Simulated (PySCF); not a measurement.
# 1-Methylcyclopropene: electronic excitations at several levels of theory

Aim: compute the electronic excitations of 1-Methylcyclopropene (`CC1=CC1`) at several levels, and see how far they spread and what each costs.

The runs use PySCF 2.14.0, with density-fitted response routines of our own; the level of theory stands in each step. All values are computed, except where a source is named. Atoms count from 0, in the outputs and in this text.

**What was measured.**

From NIST CCCBDB Release 22 (SRD 101), experimental dipoles, for the gas: dipole moment 0.84 D.

How close the calculation comes is told below.

### 1 Starting geometry

10 atoms, charge 0, multiplicity 1; geometry from: MMFF94s.

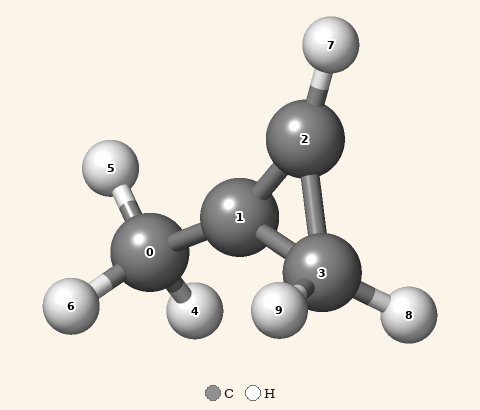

The starting geometry (carbon grey, hydrogen white), atoms numbered.

### 2 Relaxing the molecule at PBE0-D3(BJ)/def2-SVP

Job settings and geometry (Å):

```
{"job": {"xc": "PBE0", "basis": "def2-SVP", "d3": "d3bj", "grid": 1, "kind": "geom"}, "charge": 0, "multiplicity": 1}
C     -1.424117     0.170244    -0.056662
C      0.015363     0.159152    -0.071218
C      1.196683     0.644533    -0.303788
C      1.126093    -0.669856     0.283612
H     -1.826080    -0.653551    -0.653827
H     -1.811756     1.106547    -0.469157
H     -1.804157     0.068325     0.964123
H      1.810397     1.432113    -0.663497
H      1.347320    -1.506302    -0.360984
H      1.370254    -0.751205     1.331398
```

Launch:

```sh
> OMP_NUM_THREADS=1 python probes_run.py task.json out
```

This one command runs all jobs of the session in turn.

Log:

```text
step   0  E = -155.63736037  max force = 0.033972
step   1  E = -155.64608554  max force = 0.011590
step   2  E = -155.64639050  max force = 0.001154
step   3  E = -155.64642271  max force = 0.000747
step   4  E = -155.64642981  max force = 0.000239
optimisation converged
```

It took 7.9 s on 1 thread of Arm Neoverse V2, shared host; peak memory 0.35 GiB.

Step by step:

```tsv
step	energy from step 0 (eV)	largest force component (eV/Å)
0	0.0000	1.7469
1	-0.2374	0.5960
2	-0.2457	0.0593
3	-0.2466	0.0384
4	-0.2468	0.0123
```

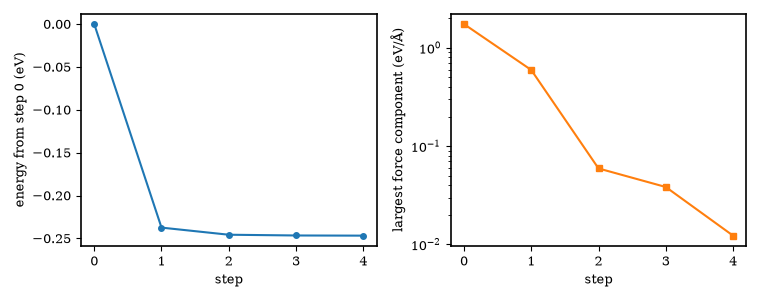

Energy and largest force along the relaxation.

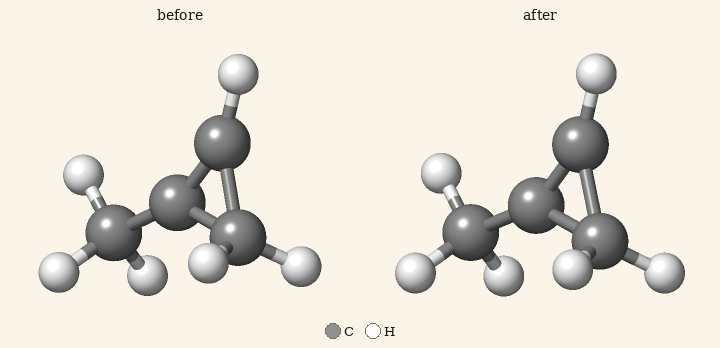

The geometry before (left) and after (right).

Close pairs (by a distance rule), those that changed most:

```tsv
bond	before (Å)	after (Å)	change (Å)
C1–C3	1.431	1.501	+0.070
C2–C3	1.441	1.500	+0.059
C0–C1	1.440	1.470	+0.030
C2–H7	1.061	1.087	+0.026
C3–H9	1.079	1.103	+0.024
C3–H8	1.079	1.103	+0.024
C0–H4	1.094	1.102	+0.008
C0–H6	1.094	1.102	+0.008
```

The final coordinates are the input of the step that follows.

```tsv
at the end point	value
point group (found at 0.08 Å tolerance)	Cs
rotational constants (GHz, main isotopes)	20.714, 6.375, 5.204
dipole moment (D)	0.95
```

### 3 Ultraviolet spectrum: PBE0/aug-cc-pVDZ

Job settings and geometry (Å):

```
{"job": {"kind": "uv", "xc": "PBE0", "basis": "aug-cc-pVDZ"}, "charge": 0, "multiplicity": 1}
C     -1.463240     0.214954    -0.077955
C      0.005440     0.152623    -0.069126
C      1.176127     0.660004    -0.310776
C      1.176980    -0.709997     0.300074
H     -1.880325    -0.615581    -0.670682
H     -1.828023     1.164384    -0.495327
H     -1.859776     0.102132     0.944342
H      1.797155     1.470959    -0.681999
H      1.426111    -1.590057    -0.316619
H      1.448756    -0.840884     1.361163
```

With the program's defaults for keys left out, this is: TDDFT PBE0/aug-cc-pVDZ, vertical, gas phase, core orbitals frozen in the response.

Log:

```text
coarse grid: 8064 points
cycle   1  E = -155.7327507399  dE =  5.124e-01  |g| = 3.013e-01  |ddm| = 8.694e+00
cycle   2  E = -155.7326214148  dE =  1.293e-04  |g| = 3.112e-01  |ddm| = 2.112e+00
cycle   3  E = -155.7597261013  dE = -2.710e-02  |g| = 2.244e-02  |ddm| = 9.006e-01
cycle   4  E = -155.7598085339  dE = -8.243e-05  |g| = 1.352e-02  |ddm| = 9.280e-02
cycle   5  E = -155.7598502562  dE = -4.172e-05  |g| = 3.584e-03  |ddm| = 3.508e-02
cycle   6  E = -155.7598528212  dE = -2.565e-06  |g| = 1.776e-03  |ddm| = 1.003e-02
final grid: 77064 points
cycle   7  E = -155.7657246264  dE = -1.484e-05  |g| = 6.472e-03  |ddm| = 1.637e-01
cycle   8  E = -155.7657204746  dE =  4.152e-06  |g| = 7.690e-03  |ddm| = 4.717e-02
cycle   9  E = -155.7657359994  dE = -1.552e-05  |g| = 1.359e-03  |ddm| = 2.448e-02
cycle  10  E = -155.7657364751  dE = -4.757e-07  |g| = 1.204e-04  |ddm| = 2.589e-03
cycle  11  E = -155.7657364780  dE = -2.897e-09  |g| = 5.570e-05  |ddm| = 3.577e-04
cycle  12  E = -155.7657364788  dE = -7.673e-10  |g| = 8.277e-06  |ddm| = 1.447e-04
converged SCF energy = -155.7657364788

Static polarisability (au): isotropic 48.732, principal 38.506 49.447 58.245

Singlet excitations
state   eV       nm        f      main configurations
  1   5.7935    214.0   0.00058   H->L 0.96
  2   6.1703    200.9   0.10627   H->L+1 0.96
  3   6.3328    195.8   0.01221   H->L+2 0.76, H->L+3 0.21
  4   6.3717    194.6   0.01207   H->L+3 0.76, H->L+2 0.20
  5   6.6117    187.5   0.00059   H-1->L+1 0.90
  6   6.7510    183.7   0.02978   H->L+4 0.96
  7   7.1229    174.1   0.00152   H->L+5 0.97
  8   7.1532    173.3   0.03018   H-1->L 0.94
  9   7.2613    170.7   0.00856   H->L+7 0.95
 10   7.3331    169.1   0.04567   H->L+6 0.98

Triplet excitations (Tamm-Dancoff, eV): 4.1038 5.7123 6.1729 6.2496
```

It took 7.6 s on 1 thread of Arm Neoverse V2, shared host; peak memory 0.55 GiB.

The orbitals next to the gap, with their largest atomic shares:

```tsv
orbital	eV	atoms
HOMO−3	-11.28	C0 34 %, C3 22 %, H4 10 %
HOMO−2	-9.28	C2 32 %, C1 23 %, C3 18 %
HOMO−1	-8.10	C3 40 %, C1 20 %, C2 19 %
HOMO	-6.77	C2 31 %, C1 26 %, C3 21 %
LUMO	0.03	H4 21 %, H6 21 %, H5 21 %
LUMO+1	0.28	C2 37 %, C1 25 %, C0 10 %
LUMO+2	0.50	H7 45 %, C2 11 %, H6 8 %
```

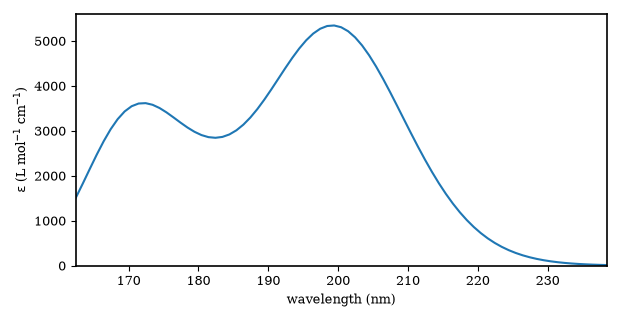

Absorption spectrum: each of the 10 states is a Gaussian band of 0.4 eV half-width at 1/e. Beyond the last state computed it falls off for lack of states.

Ground-state properties from the same run:

```tsv
property	computed	measured
dipole moment (D)	0.94	0.84
polarisability (Å³)	7.22	–
HOMO–LUMO gap (eV)	6.80	–
−ε(HOMO) (eV)	6.77	–
```

Measured: gas; NIST CCCBDB Release 22 (SRD 101), experimental dipoles.

### 4 Ultraviolet spectrum: PBE0/def2-TZVPD

The job, as its differences from that of step 3:

```diff
@@ -1,2 +1,2 @@
-{"job": {"kind": "uv", "xc": "PBE0", "basis": "aug-cc-pVDZ"}, "charge": 0, "multiplicity": 1}
+{"job": {"kind": "uv", "xc": "PBE0", "basis": "def2-TZVPD"}, "charge": 0, "multiplicity": 1}
 C     -1.463240     0.214954    -0.077955
```

With the program's defaults for keys left out, this is: TDDFT PBE0/def2-TZVPD, vertical, gas phase, core orbitals frozen in the response.

Log:

```text
coarse grid: 8064 points
cycle   1  E = -155.7856391976  dE =  4.865e-01  |g| = 3.315e-01  |ddm| = 3.568e+00
cycle   2  E = -155.7843379772  dE =  1.301e-03  |g| = 3.447e-01  |ddm| = 2.121e+00
cycle   3  E = -155.8156718805  dE = -3.133e-02  |g| = 2.640e-02  |ddm| = 1.012e+00
cycle   4  E = -155.8157722405  dE = -1.004e-04  |g| = 1.670e-02  |ddm| = 7.961e-02
cycle   5  E = -155.8158316115  dE = -5.937e-05  |g| = 4.569e-03  |ddm| = 2.734e-02
cycle   6  E = -155.8158356330  dE = -4.021e-06  |g| = 2.162e-03  |ddm| = 1.012e-02
final grid: 77064 points
cycle   7  E = -155.8058278829  dE = -3.435e-05  |g| = 6.514e-03  |ddm| = 1.893e-01
cycle   8  E = -155.8058209444  dE =  6.939e-06  |g| = 8.389e-03  |ddm| = 2.822e-02
cycle   9  E = -155.8058378835  dE = -1.694e-05  |g| = 1.667e-03  |ddm| = 1.529e-02
cycle  10  E = -155.8058385685  dE = -6.851e-07  |g| = 2.157e-04  |ddm| = 3.295e-03
cycle  11  E = -155.8058385792  dE = -1.067e-08  |g| = 6.608e-05  |ddm| = 4.985e-04
cycle  12  E = -155.8058385802  dE = -9.887e-10  |g| = 1.359e-05  |ddm| = 9.285e-05
converged SCF energy = -155.8058385802

Static polarisability (au): isotropic 48.567, principal 38.404 49.253 58.043

Singlet excitations
state   eV       nm        f      main configurations
  1   6.1145    202.8   0.00065   H->L+1 0.97
  2   6.3299    195.9   0.11881   H->L 0.95
  3   6.6375    186.8   0.00200   H-1->L 0.98
  4   6.8055    182.2   0.01310   H->L+2 0.69, H->L+3 0.29
  5   6.8726    180.4   0.01476   H->L+3 0.69, H->L+2 0.28
  6   7.4707    166.0   0.03624   H-1->L+1 0.96
  7   7.5604    164.0   0.01102   H->L+4 0.53, H-2->L 0.43
  8   7.6328    162.4   0.00421   H-2->L 0.54, H->L+4 0.43
  9   8.0051    154.9   0.00019   H->L+5 0.96
 10   8.0808    153.4   0.05890   H->L+6 0.87

Triplet excitations (Tamm-Dancoff, eV): 4.1023 6.0037 6.1885 6.6524
```

It took 12 s on 1 thread of Arm Neoverse V2, shared host; peak memory 0.75 GiB.

Key values: HOMO -6.79 eV, LUMO 0.39 eV; lowest singlet 6.11 eV.

### 5 Ultraviolet spectrum: PBE0/6-31+G*

The job, as its differences from that of step 4:

```diff
@@ -1,2 +1,2 @@
-{"job": {"kind": "uv", "xc": "PBE0", "basis": "def2-TZVPD"}, "charge": 0, "multiplicity": 1}
+{"job": {"kind": "uv", "xc": "PBE0", "basis": "6-31+G*"}, "charge": 0, "multiplicity": 1}
 C     -1.463240     0.214954    -0.077955
```

Method: TDDFT PBE0/6-31+G*, vertical, gas phase, core orbitals frozen in the response.

Log:

```text
coarse grid: 8064 points
cycle   1  E = -155.7594071225  dE =  5.036e-01  |g| = 3.115e-01  |ddm| = 3.410e+00
cycle   2  E = -155.7597735559  dE = -3.664e-04  |g| = 3.165e-01  |ddm| = 1.593e+00
cycle   3  E = -155.7878129623  dE = -2.804e-02  |g| = 2.139e-02  |ddm| = 8.980e-01
cycle   4  E = -155.7878841831  dE = -7.122e-05  |g| = 1.315e-02  |ddm| = 5.557e-02
cycle   5  E = -155.7879228273  dE = -3.864e-05  |g| = 3.896e-03  |ddm| = 2.794e-02
cycle   6  E = -155.7879259476  dE = -3.120e-06  |g| = 1.778e-03  |ddm| = 1.089e-02
final grid: 77064 points
cycle   7  E = -155.7521510879  dE = -1.360e-05  |g| = 6.278e-03  |ddm| = 7.139e-02
cycle   8  E = -155.7521476540  dE =  3.434e-06  |g| = 7.384e-03  |ddm| = 2.805e-02
cycle   9  E = -155.7521619805  dE = -1.433e-05  |g| = 1.285e-03  |ddm| = 1.531e-02
cycle  10  E = -155.7521624049  dE = -4.244e-07  |g| = 1.222e-04  |ddm| = 2.855e-03
cycle  11  E = -155.7521624079  dE = -3.008e-09  |g| = 5.180e-05  |ddm| = 3.326e-04
cycle  12  E = -155.7521624086  dE = -6.556e-10  |g| = 1.050e-05  |ddm| = 1.128e-04
converged SCF energy = -155.7521624086

Static polarisability (au): isotropic 44.622, principal 34.232 45.784 53.851

Singlet excitations
state   eV       nm        f      main configurations
  1   6.3162    196.3   0.12007   H->L 0.95
  2   6.3288    195.9   0.00003   H->L+1 0.94
  3   6.6393    186.7   0.01501   H->L+2 0.86
  4   6.6758    185.7   0.00041   H-1->L 0.86, H->L+2 0.08
  5   6.8064    182.2   0.00622   H->L+3 0.90
  6   7.3812    168.0   0.02946   H->L+4 0.94
  7   7.4829    165.7   0.00734   H->L+5 0.88
  8   7.6009    163.1   0.00017   H->L+6 0.88
  9   7.6559    161.9   0.00004   H-2->L 0.84, H->L+6 0.08
 10   7.6787    161.5   0.05847   H-1->L+1 0.90

Triplet excitations (Tamm-Dancoff, eV): 4.1300 6.2197 6.2606 6.5104
```

Run time: 3.9 s. Hardware: 1 thread of Arm Neoverse V2, shared host; peak memory 0.44 GiB.

In short: HOMO -6.77 eV, LUMO 0.40 eV; lowest singlet 6.32 eV.

### 6 Run by run: electronic excitations

Excitations and ground-state properties, with basis size and wall time:

```tsv
run	lowest singlet (eV)	brightest (eV)	f	gap (eV)	α (Å³)	μ (D)	functions	time
PBE0/aug-cc-pVDZ	5.79	6.17	0.106	6.80	7.22	0.94	146	7.6 s
PBE0/def2-TZVPD	6.11	6.33	0.119	7.18	7.20	0.93	202	12 s
PBE0/6-31+G*	6.32	6.32	0.120	7.17	6.61	0.91	84	3.9 s
```

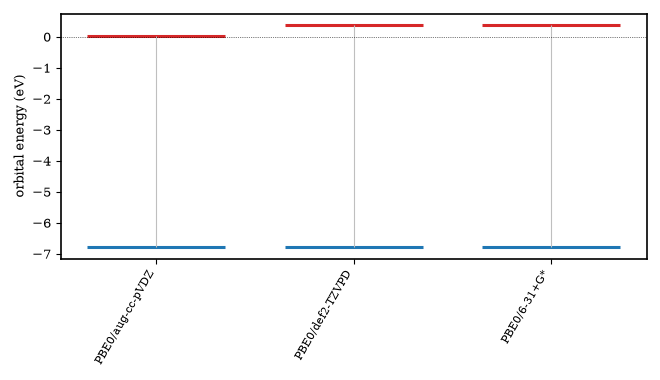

HOMO (blue) and LUMO (red) run by run.

Measured dipole: 0.84 D (gas; NIST CCCBDB Release 22 (SRD 101), experimental dipoles).

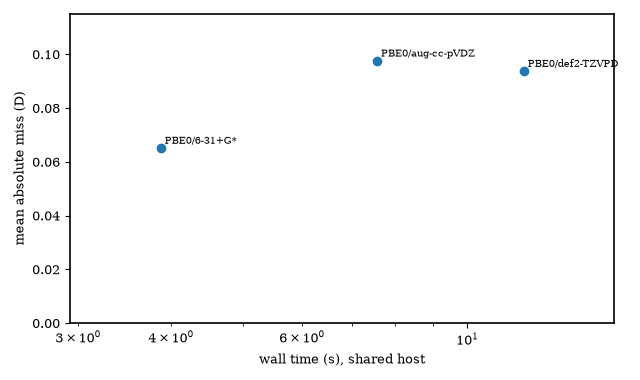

Cost against miss for the measured dipole.

### 7 Summary of results

| quantity | value |
| --- | --- |
| point group | Cs |
| rotational constants (main isotopes) | 20.71, 6.38, 5.20 GHz |
| lowest singlet (PBE0/aug-cc-pVDZ) | 5.79 eV (214 nm), f = 0.001 |
| brightest single state of those computed | state 2, 6.17 eV, f = 0.106 |
| lowest triplet | 4.10 eV |
| range of the lowest singlet | 5.79 to 6.32 eV |

Single values in the summary come from the first run of each kind that ended normally (PBE0/aug-cc-pVDZ), which need not be the best level. Relaxing lowered the energy by 0.247 eV in 4 steps; the close pair that moved most is C1–C3, from 1.431 to 1.501 Å. No frequency check was run at this level, so the end point may be a saddle. The lowest singlet, at 5.79 eV, is HOMO→LUMO 0.96 and is dark; of the 10 states computed, the strongest absorption comes from state 2 at 6.17 eV (the last state computed is bright too, and its partners may lie past the list). The lowest triplet lies 1.69 eV below the lowest singlet (triplets in Tamm-Dancoff, singlets in full TDDFT). The dipole moment, 0.94 D, compares with 0.84 D measured. The lowest singlet runs from 5.79 eV (PBE0/aug-cc-pVDZ) to 6.32 eV (PBE0/6-31+G*), while the orbital gap spans 6.80 to 7.18 eV. The lowest state need not be the same one in every run. For the measured dipole, PBE0/6-31+G* misses least (0.07 D, 3.9 s) and PBE0/aug-cc-pVDZ most (0.10 D, 7.6 s). One molecule ranks no method: errors cancel, and vibration and temperature are missing from all runs.
